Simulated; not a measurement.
# ε₂ of SiC: PBEsol, PBE and LDA compared

SiC in the hexagonal space group P6₃mc, with a = 3.081 Å and c = 15.125 Å. The same cell was run with PBEsol, PBE and LDA on 9 × 9 × 2 k-points with the bands interpolated in between, from independent transitions between the bands. The plot shows ε₂ for a field across the optic axis.

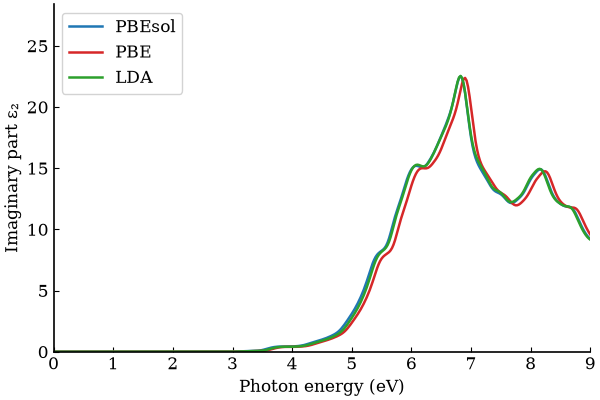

| functional | smallest vertical gap (eV) | ε∞, field across the optic axis | one peak of ε₂ (eV) |
| --- | --- | --- | --- |
| PBEsol | 3.02 | 7.40 | 6.8 |
| PBE | 3.12 | 7.23 | 6.9 |
| LDA | 3.08 | 7.34 | 6.8 |

PBE opens the widest vertical gap, 3.12 eV, 0.10 eV more than PBEsol, and has the lowest ε∞. Excitons are missing, so measured absorption is stronger near its onset. Local fields are left out. With PBEsol the smallest gap of all, 1.90 eV, is indirect; the weak absorption that sets in there needs phonons and is missing here. All of these functionals as a rule give too small a gap.

SiC occurs in many stackings of the same layers; this is one of them.

Unless a measurement is named, the values are calculated.

Measured cost of the runs behind these results (SCF, optical response and bands, SiC, 12 atoms, k-mesh 7×7×2, cutoff 420 eV, dense mesh 9×9×2), all on 8 threads of Arm Neoverse V2, shared host:

| level | wall time |
| --- | --- |
| PBEsol | 41 s |
| LDA | 40 s |
| PBE | 42 s |
